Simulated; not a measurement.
# C3H4F2Ge: single points with varied inputs

Aim: run C3H4F2Ge under a spread of inputs, and see what each costs and gives.

Computed with an electronic-structure code, Gaussian basis. Level: the settings change from run to run.

## (1) The geometry

An earlier PBE0-D4 in a triple-zeta def2 set relaxation fixed the geometry.

SMILES `C#[C][Ge]([CH3])([F])[F]`, 10 atoms, charge 0, spin multiplicity 1.

Atoms are counted from 1 here; the program's logs count them from 0.

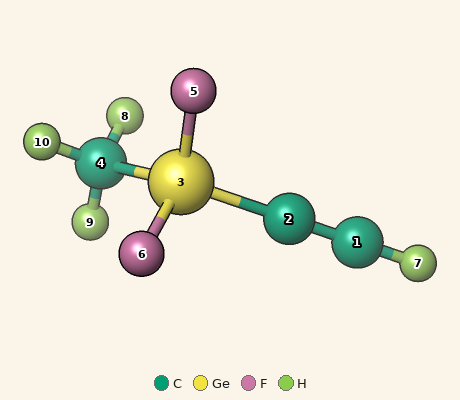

The geometry (carbon teal, germanium yellow, fluorine pink, hydrogen green); atoms are numbered from 1 in the order of the file.

Geometry (Å):

```
C     1.6260    1.8261   -1.2337
C     0.7276    1.0918   -0.9131
Ge   -0.6309   -0.0843   -0.3441
C    -0.2954   -1.1231    1.2315
F    -0.9949   -1.1296   -1.6676
F    -2.0663    0.8496   -0.1344
H     2.4155    2.4804   -1.5271
H     0.5870   -1.7449    1.0799
H    -0.1278   -0.4591    2.0796
H    -1.1578   -1.7583    1.4318
```

## (2) rPW86-PBE/pcseg-2

Set apart from the defaults: atoms shaken by 0.08 Å, D3(BJ) with three-body dispersion.

Contents of in.yaml:

```yaml
crystal:
  periodic: [false, false, false]
  atoms:
    - {symbol: C, position_ang: [1.576952, 1.926108, -1.195527]}
    - {symbol: C, position_ang: [0.800793, 0.974439, -0.963520]}
    - {symbol: Ge, position_ang: [-0.448775, -0.122186, -0.488165]}
    - {symbol: C, position_ang: [-0.194492, -1.176915, 1.127068]}
    - {symbol: F, position_ang: [-1.053656, -1.168850, -1.496985]}
    - {symbol: F, position_ang: [-1.973094, 0.933516, -0.031083]}
    - {symbol: H, position_ang: [2.202854, 2.546538, -1.448265]}
    - {symbol: H, position_ang: [0.571755, -1.722643, 0.973343]}
    - {symbol: H, position_ang: [-0.142545, -0.430779, 2.083006]}
    - {symbol: H, position_ang: [-1.221843, -1.647419, 1.410142]}
basis:
  gaussian: {orbitals: pcseg-2}
hamiltonian: {xc: {name: rPW86-PBE}, dispersion: d3bjatm}
```

Command:

```bash
$ dft run in.yaml --threads 4 --pin off --events-out ev --progress --plain --max-ram 10444MiB
```

Output:

```text
Functional definition: rPW86-PBE
  name "rPW86-PBE"
  cite "Murray, Lee & Langreth, J. Chem. Theory Comput. 5, 2754 (2009) doi:10.1021/ct900365q"
  cite "Perdew, Burke & Ernzerhof, Phys. Rev. Lett. 77, 3865 (1996) doi:10.1103/PhysRevLett.77.3865"
  parent pbe
  exchange = rpw86_x
  correlation = pbe_c
1370 factors; their error is unknown
mean field evaluation 1: about -65149.8014 eV, gradient 1.0e2 eV
mean field evaluation 2: about -65118.9312 eV, gradient 1.6e2 eV
mean field evaluation 4: about -65167.9201 eV, gradient 2.3e1 eV
mean field evaluation 8: about -65169.1084 eV, gradient 3.5e-1 eV
mean field evaluation 16: about -65169.0386 eV, gradient 3.7e-4 eV
mean field -65169.03858625 eV, -2394.9179948838 hartree, gradient 2.1e-5 eV, S^2 0.000000; 0 other end points of the search recorded, 0 dependent functions left out
reference -65169.03871463 eV, -2394.9179996018 hartree; 36, 36 occupied and 213, 213 virtual orbitals, 1370 factors
Total energy: -65169.23921255 eV, -2394.9253677643 hartree
```

It took 4.3 s on 4 threads of Arm Neoverse V2, shared host.

## (3) r2SCAN0/def2-SVP

Options: atoms shaken by 0.03 Å, a point charge of 2.00 e beside it, D4 dispersion.

Contents of in.yaml:

```yaml
crystal:
  periodic: [false, false, false]
  atoms:
    - {symbol: C, position_ang: [1.638128, 1.841500, -1.255414]}
    - {symbol: C, position_ang: [0.735116, 1.123449, -0.943512]}
    - {symbol: Ge, position_ang: [-0.563817, -0.096357, -0.305672]}
    - {symbol: C, position_ang: [-0.293554, -1.135934, 1.217850]}
    - {symbol: F, position_ang: [-0.979331, -1.149758, -1.684415]}
    - {symbol: F, position_ang: [-2.056949, 0.882768, -0.130522]}
    - {symbol: H, position_ang: [2.488220, 2.454043, -1.554871]}
    - {symbol: H, position_ang: [0.602086, -1.707618, 1.080772]}
    - {symbol: H, position_ang: [-0.138404, -0.440484, 2.126969]}
    - {symbol: H, position_ang: [-1.142618, -1.726133, 1.436913]}
basis:
  gaussian: {orbitals: def2-SVP, point_charges: [{charge: 2.00, position_ang: [5.843, -0.336, 0.354]}]}
hamiltonian: {xc: {name: r2SCAN0}, dispersion: d4}
output: {forces: true}
```

Launched as before.

Output:

```text
Functional definition: r2SCAN0
  name "r2SCAN0"
  cite "Bursch, Neugebauer, Ehlert & Grimme, J. Chem. Phys. 156, 134105 (2022) doi:10.1063/5.0086040"
  cite "Furness, Kaplan, Ning, Perdew & Sun, J. Phys. Chem. Lett. 11, 8208 (2020) doi:10.1021/acs.jpclett.0c02405"
  cite "Furness, Kaplan, Ning, Perdew & Sun, J. Phys. Chem. Lett. 11, 9248 (2020) doi:10.1021/acs.jpclett.0c03077"
  parent r2scan
  parameter a = 0.25
  parameter k0 = 0.174
  parameter k1 = 0.065
  parameter a1 = 4.9479
  exchange = (1 - a)*r2scan_x(k0 = k0, k1 = k1, a1 = a1) + a*exact_x
  correlation = r2scan_c
1212 factors; integrals over basis functions are off by at most 1.4e-3 eV
mean field evaluation 1: about -65100.3984 eV, gradient 6.2e1 eV
mean field evaluation 2: about -65098.1319 eV, gradient 7.5e1 eV
mean field evaluation 4: about -65108.1564 eV, gradient 3.6e0 eV
mean field evaluation 8: about -65108.3258 eV, gradient 3.0e-1 eV
mean field evaluation 16: about -65108.3261 eV, gradient 1.2e-4 eV
mean field -65108.32611013 eV, -2392.6868525386 hartree, gradient 2.5e-5 eV, S^2 0.000000; 0 other end points of the search recorded, 0 dependent functions left out
the calculation of the forces begins
reference -65108.32611777 eV, -2392.6868528196 hartree; 36, 36 occupied and 86, 86 virtual orbitals, 1212 factors
Total energy: -65108.38728030 eV, -2392.6891005009 hartree
Atom 0 at     1.638128     1.841500    -1.255414 Å, force     2.222744     1.296974    -0.635515 eV/Å
Atom 1 at     0.735116     1.123449    -0.943512 Å, force    -1.056361    -1.437096     0.837496 eV/Å
Atom 2 at    -0.563817    -0.096357    -0.305672 Å, force    -3.620360     0.773333    -2.310846 eV/Å
Atom 3 at    -0.293554    -1.135934     1.217850 Å, force     1.270800     2.337490     1.958511 eV/Å
Atom 4 at    -0.979331    -1.149758    -1.684415 Å, force     0.773050     1.044235     1.477946 eV/Å
Atom 5 at    -2.056949     0.882768    -0.130522 Å, force     1.975421    -1.166541    -0.068988 eV/Å
Atom 6 at     2.488220     2.454043    -1.554871 Å, force    -0.785055    -0.114500     0.052273 eV/Å
Atom 7 at     0.602086    -1.707618     1.080772 Å, force     0.532615    -0.777747     0.045730 eV/Å
Atom 8 at    -0.138404    -0.440484     2.126969 Å, force    -0.216862    -0.977138    -1.370846 eV/Å
Atom 9 at    -1.142618    -1.726133     1.436913 Å, force    -1.089313    -0.976890     0.051482 eV/Å
Dipole moment:     0.379826    -0.094306     0.548835 e Å
```

Run time: 2.7 s. Hardware: 4 threads of Arm Neoverse V2, shared host.

Largest force 4.364 eV/Å, dipole 3.24 D.

## (4) r2SCANh/def2-mTZVP

This run has unrestricted orbitals, atoms shaken by 0.08 Å, D3(BJ) with three-body dispersion.

Contents of in.yaml:

```yaml
crystal:
  periodic: [false, false, false]
  atoms:
    - {symbol: C, position_ang: [1.519865, 1.824077, -1.221233]}
    - {symbol: C, position_ang: [0.791333, 1.046050, -0.927207]}
    - {symbol: Ge, position_ang: [-0.580641, -0.232938, -0.322868]}
    - {symbol: C, position_ang: [-0.388405, -1.151575, 1.268991]}
    - {symbol: F, position_ang: [-0.972115, -1.110785, -1.775573]}
    - {symbol: F, position_ang: [-2.128132, 0.851923, -0.151344]}
    - {symbol: H, position_ang: [2.233057, 2.435698, -1.605039]}
    - {symbol: H, position_ang: [0.512728, -1.730052, 1.061288]}
    - {symbol: H, position_ang: [-0.148400, -0.588074, 2.076080]}
    - {symbol: H, position_ang: [-1.169969, -1.723296, 1.233297]}
basis:
  gaussian: {orbitals: def2-mTZVP}
magnetization: {spin_polarized: true, initial_magnetization: 0}
hamiltonian: {xc: {name: r2SCANh}, dispersion: d3bjatm}
output: {forces: true}
```

Launched as before.

Output:

```text
Functional definition: r2SCANh
  name "r2SCANh"
  cite "Bursch, Neugebauer, Ehlert & Grimme, J. Chem. Phys. 156, 134105 (2022) doi:10.1063/5.0086040"
  cite "Furness, Kaplan, Ning, Perdew & Sun, J. Phys. Chem. Lett. 11, 8208 (2020) doi:10.1021/acs.jpclett.0c02405"
  cite "Furness, Kaplan, Ning, Perdew & Sun, J. Phys. Chem. Lett. 11, 9248 (2020) doi:10.1021/acs.jpclett.0c03077"
  parent r2scan
  parameter a = 0.1
  parameter k0 = 0.174
  parameter k1 = 0.065
  parameter a1 = 4.9479
  exchange = (1 - a)*r2scan_x(k0 = k0, k1 = k1, a1 = a1) + a*exact_x
  correlation = r2scan_c
1299 factors; integrals over basis functions are off by at most 1.0e-3 eV
mean field evaluation 1: about -65110.1768 eV, gradient 6.2e1 eV
mean field evaluation 2: about -65097.7602 eV, gradient 8.7e1 eV
mean field evaluation 4: about -65124.8391 eV, gradient 5.9e0 eV
mean field evaluation 8: about -65125.0363 eV, gradient 6.9e-1 eV
mean field evaluation 16: about -65125.0385 eV, gradient 2.2e-4 eV
mean field -65125.03847696 eV, -2393.3010206918 hartree, gradient 3.5e-5 eV, S^2 0.000000; 0 other end points of the search recorded, 0 dependent functions left out
the calculation of the forces begins
reference -65125.03848875 eV, -2393.3010211251 hartree; 36, 36 occupied and 107, 107 virtual orbitals, 1299 factors
Total energy: -65125.09763796 eV, -2393.3031948183 hartree
Atom 0 at     1.519865     1.824077    -1.221233 Å, force     7.967312     8.176012    -3.344825 eV/Å
Atom 1 at     0.791333     1.046050    -0.927207 Å, force   -10.376872   -10.807201     4.539898 eV/Å
Atom 2 at    -0.580641    -0.232938    -0.322868 Å, force    -1.692365     4.620191    -2.213760 eV/Å
Atom 3 at    -0.388405    -1.151575     1.268991 Å, force     4.732027     0.630114    -2.736324 eV/Å
Atom 4 at    -0.972115    -1.110785    -1.775573 Å, force     0.197616    -0.100614     0.854725 eV/Å
Atom 5 at    -2.128132     0.851923    -0.151344 Å, force     2.376358    -1.773718    -0.198843 eV/Å
Atom 6 at     2.233057     2.435698    -1.605039 Å, force     1.454518     1.552469    -0.622888 eV/Å
Atom 7 at     0.512728    -1.730052     1.061288 Å, force    -0.037012    -0.544927     0.205797 eV/Å
Atom 8 at    -0.148400    -0.588074     2.076080 Å, force    -0.077402     1.815328     2.489721 eV/Å
Atom 9 at    -1.169969    -1.723296     1.233297 Å, force    -4.544181    -3.567655     1.026498 eV/Å
Dipole moment:     0.717704    -0.302411     0.518633 e Å
```

Run time: 6 s. Hardware: 4 threads of Arm Neoverse V2, shared host; peak memory 0.62 GiB.

Largest force 15.655 eV/Å, dipole 4.49 D, ⟨S²⟩ 0.000.

## (5) SVWN5/6-31G

This run has relativity set to none.

Contents of in.yaml:

```yaml
crystal:
  periodic: [false, false, false]
  atoms:
    - {symbol: C, position_ang: [1.626020, 1.826135, -1.233737]}
    - {symbol: C, position_ang: [0.727640, 1.091803, -0.913069]}
    - {symbol: Ge, position_ang: [-0.630900, -0.084313, -0.344063]}
    - {symbol: C, position_ang: [-0.295366, -1.123112, 1.231515]}
    - {symbol: F, position_ang: [-0.994857, -1.129559, -1.667554]}
    - {symbol: F, position_ang: [-2.066317, 0.849626, -0.134398]}
    - {symbol: H, position_ang: [2.415544, 2.480353, -1.527091]}
    - {symbol: H, position_ang: [0.587020, -1.744893, 1.079909]}
    - {symbol: H, position_ang: [-0.127753, -0.459072, 2.079551]}
    - {symbol: H, position_ang: [-1.157830, -1.758268, 1.431836]}
basis:
  gaussian: {orbitals: 6-31G}
hamiltonian: {xc: {name: SVWN5}, pseudopotentials: {relativity: none}}
output: {forces: true}
```

Same command.

Output:

```text
Functional definition: SVWN5
  name "SVWN5"
  cite "Dirac, Proc. Camb. Phil. Soc. 26, 376 (1930) doi:10.1017/S0305004100016108"
  cite "Slater, Phys. Rev. 81, 385 (1951) doi:10.1103/PhysRev.81.385"
  cite "Vosko, Wilk & Nusair, Can. J. Phys. 58, 1200 (1980) doi:10.1139/p80-159"
  exchange = slater_x
  correlation = vwn5_c
1175 factors; their error is unknown
mean field evaluation 1: about -64956.1928 eV, gradient 7.4e1 eV
mean field evaluation 2: about -64942.7542 eV, gradient 1.1e2 eV
mean field evaluation 4: about -64967.6851 eV, gradient 5.8e0 eV
mean field evaluation 8: about -64967.7550 eV, gradient 2.9e-1 eV
mean field evaluation 16: about -64967.7013 eV, gradient 3.8e-5 eV
mean field -64967.70127754 eV, -2387.5189852599 hartree, gradient 3.8e-5 eV, S^2 0.000000; 0 other end points of the search recorded, 0 dependent functions left out
the calculation of the forces begins
reference -64967.70131640 eV, -2387.5189866880 hartree; 36, 36 occupied and 46, 46 virtual orbitals, 1175 factors
Total energy: -64967.70131640 eV, -2387.5189866880 hartree
Atom 0 at     1.626020     1.826135    -1.233737 Å, force     1.145747     0.976831    -0.461740 eV/Å
Atom 1 at     0.727640     1.091803    -0.913069 Å, force    -1.679659    -1.501731     0.766784 eV/Å
Atom 2 at    -0.630900    -0.084313    -0.344063 Å, force     0.996172     0.125799     0.533122 eV/Å
Atom 3 at    -0.295366    -1.123112     1.231515 Å, force    -0.069209     0.414364    -0.582871 eV/Å
Atom 4 at    -0.994857    -1.129559    -1.667554 Å, force    -0.141085    -0.484762    -0.589490 eV/Å
Atom 5 at    -2.066317     0.849626    -0.134398 Å, force    -0.636261     0.428502     0.118103 eV/Å
Atom 6 at     2.415544     2.480353    -1.527091 Å, force     0.328113     0.273843    -0.124065 eV/Å
Atom 7 at     0.587020    -1.744893     1.079909 Å, force     0.331516    -0.249298    -0.069583 eV/Å
Atom 8 at    -0.127753    -0.459072     2.079551 Å, force     0.049170     0.259705     0.327180 eV/Å
Atom 9 at    -1.157830    -1.758268     1.431836 Å, force    -0.324505    -0.243252     0.082561 eV/Å
Dipole moment:     0.676233     0.005949     0.464862 e Å
```

Run time: 0.55 s. Hardware: 4 threads of Arm Neoverse V2, shared host.

Largest force 2.380 eV/Å, dipole 3.94 D.

## (6) BLYP/aug-pcseg-2

This run has atoms shaken by 0.08 Å, D3(BJ) dispersion.

Contents of in.yaml:

```yaml
crystal:
  periodic: [false, false, false]
  atoms:
    - {symbol: C, position_ang: [1.577583, 1.772753, -1.369706]}
    - {symbol: C, position_ang: [0.805855, 1.211226, -0.994113]}
    - {symbol: Ge, position_ang: [-0.675771, -0.049244, -0.382876]}
    - {symbol: C, position_ang: [-0.200627, -1.068451, 1.071911]}
    - {symbol: F, position_ang: [-1.048432, -1.149808, -1.619461]}
    - {symbol: F, position_ang: [-2.035902, 0.839572, -0.207381]}
    - {symbol: H, position_ang: [2.412103, 2.598292, -1.572464]}
    - {symbol: H, position_ang: [0.669259, -1.851749, 1.046300]}
    - {symbol: H, position_ang: [0.070533, -0.491930, 2.192163]}
    - {symbol: H, position_ang: [-1.143031, -1.668159, 1.240108]}
basis:
  gaussian: {orbitals: aug-pcseg-2}
hamiltonian: {xc: {name: BLYP}, dispersion: d3bj}
```

The command is unchanged.

Output:

```text
Functional definition: BLYP
  name "BLYP"
  cite "Becke, Phys. Rev. A 38, 3098 (1988) doi:10.1103/PhysRevA.38.3098"
  cite "Lee, Yang & Parr, Phys. Rev. B 37, 785 (1988) doi:10.1103/PhysRevB.37.785"
  parameter beta = 0.0042
  parameter a = 0.04918
  parameter b = 0.132
  parameter c = 0.2533
  parameter d = 0.349
  exchange = b88_x(beta = beta)
  correlation = lyp_c(a = a, b = b, c = c, d = d)
1675 factors; their error is unknown
mean field evaluation 1: about -65104.2501 eV, gradient 1.1e2 eV
mean field evaluation 2: about -65032.6815 eV, gradient 1.9e2 eV
mean field evaluation 4: about -65128.0255 eV, gradient 2.9e1 eV
mean field evaluation 8: about -65129.9752 eV, gradient 1.9e-1 eV
mean field evaluation 16: about -65129.9075 eV, gradient 2.6e-3 eV
mean field -65129.90752502 eV, -2393.4799549078 hartree, gradient 1.8e-5 eV, S^2 0.000000; 0 other end points of the search recorded, 0 dependent functions left out
reference -65129.90799021 eV, -2393.4799720032 hartree; 36, 36 occupied and 345, 345 virtual orbitals, 1675 factors
Total energy: -65130.33111779 eV, -2393.4955216549 hartree
```

It took 5.5 s on 4 threads of Arm Neoverse V2, shared host; peak memory 0.74 GiB.

## (7) B2GP-PLYP/x2c-TZVPPall

This run has charge -1, multiplicity 2, atoms shaken by 0.08 Å, relativity set to scalar.

Contents of in.yaml:

```yaml
crystal:
  periodic: [false, false, false]
  atoms:
    - {symbol: C, position_ang: [1.556148, 1.718198, -1.210117]}
    - {symbol: C, position_ang: [0.682078, 1.157548, -0.911059]}
    - {symbol: Ge, position_ang: [-0.728004, -0.214531, -0.407691]}
    - {symbol: C, position_ang: [-0.387938, -1.020942, 1.187721]}
    - {symbol: F, position_ang: [-1.000361, -1.113131, -1.716223]}
    - {symbol: F, position_ang: [-2.074630, 0.751405, -0.104792]}
    - {symbol: H, position_ang: [2.598335, 2.460835, -1.535047]}
    - {symbol: H, position_ang: [0.590718, -1.755105, 1.040933]}
    - {symbol: H, position_ang: [0.078012, -0.399539, 2.213506]}
    - {symbol: H, position_ang: [-1.153995, -1.751160, 1.518011]}
basis:
  gaussian: {orbitals: x2c-TZVPPall}
total_charge: -1
magnetization: {spin_polarized: true, initial_magnetization: 1}
hamiltonian: {xc: {name: B2GP-PLYP}, pseudopotentials: {relativity: scalar}}
output: {forces: true}
```

Same command.

Output:

```text
Functional definition: B2GP-PLYP
  name "B2GP-PLYP"
  cite "Karton, Tarnopolsky, Lamère, Schatz & Martin, J. Phys. Chem. A 112, 12868 (2008) doi:10.1021/jp801805p"
  cite "Becke, Phys. Rev. A 38, 3098 (1988) doi:10.1103/PhysRevA.38.3098"
  cite "Lee, Yang & Parr, Phys. Rev. B 37, 785 (1988) doi:10.1103/PhysRevB.37.785"
  parameter a = 0.65
  parameter c = 0.36
  exchange = (1 - a)*b88_x + a*exact_x
  correlation = (1 - c)*lyp_c + c*(mp2_os + mp2_ss)
1614 factors; integrals over basis functions are off by at most 8.3e-4 eV
mean field evaluation 1: about -65684.0690 eV, gradient 3.7e1 eV
mean field evaluation 2: about -65684.0732 eV, gradient 3.7e1 eV
mean field evaluation 4: about -65690.4150 eV, gradient 7.0e0 eV
mean field evaluation 8: about -65690.9446 eV, gradient 1.1e0 eV
mean field evaluation 16: about -65691.0214 eV, gradient 4.9e-2 eV
mean field evaluation 32: about -65691.0216 eV, gradient 6.8e-5 eV
a density is far from that of the atoms, so the factors are made again for it
1667 factors; integrals over basis functions are off by at most 7.9e-4 eV
mean field evaluation 64: about -65691.0216 eV, gradient 7.9e-6 eV
mean field evaluation 96: about -65691.0216 eV, gradient 6.8e-5 eV
mean field -65691.02160793 eV, -2414.1005171178 hartree, gradient 7.9e-6 eV, S^2 0.755788; 6 other end points of the search recorded, 0 dependent functions left out
14 core orbitals not correlated: weight in the atoms' cores, before any rotation towards them, 1.000 or more for the frozen orbitals, at most 0.000 for the correlated occupied ones
reference -65691.02175557 eV, -2414.1005225432 hartree; 23, 22 occupied and 222, 223 virtual orbitals, 1667 factors
second order -38.96733117 eV of doubles, -0.00000000 eV of singles
the calculation of the forces begins
Total energy: -65705.04999479 eV, -2414.6160508260 hartree
Relativity: scalar
Atom 0 at     1.556148     1.718198    -1.210117 Å, force    20.176881    13.741725    -6.665587 eV/Å
Atom 1 at     0.682078     1.157548    -0.911059 Å, force   -16.886735   -11.374247     5.757407 eV/Å
Atom 2 at    -0.728004    -0.214531    -0.407691 Å, force     3.592506     2.941424     2.527201 eV/Å
Atom 3 at    -0.387938    -1.020942     1.187721 Å, force     4.263106    -2.651804     4.084478 eV/Å
Atom 4 at    -1.000361    -1.113131    -1.716223 Å, force    -1.518416    -2.921224    -5.577733 eV/Å
Atom 5 at    -2.074630     0.751405    -0.104792 Å, force    -2.103195     1.595471    -0.012766 eV/Å
Atom 6 at     2.598335     2.460835    -1.535047 Å, force    -4.134190    -3.102367     1.221274 eV/Å
Atom 7 at     0.590718    -1.755105     1.040933 Å, force    -2.422713     1.788420     0.014285 eV/Å
Atom 8 at     0.078012    -0.399539     2.213506 Å, force    -1.076049    -0.581033    -1.195667 eV/Å
Atom 9 at    -1.153995    -1.751160     1.518011 Å, force     0.108804     0.563636    -0.152892 eV/Å
Dipole moment:     0.069830     0.332730    -0.581978 e Å
```

It took 66 s on 4 threads of Arm Neoverse V2, shared host; peak memory 1.4 GiB.

Largest force 25.306 eV/Å, ⟨S²⟩ 0.756.

[end of part 1 of 2]
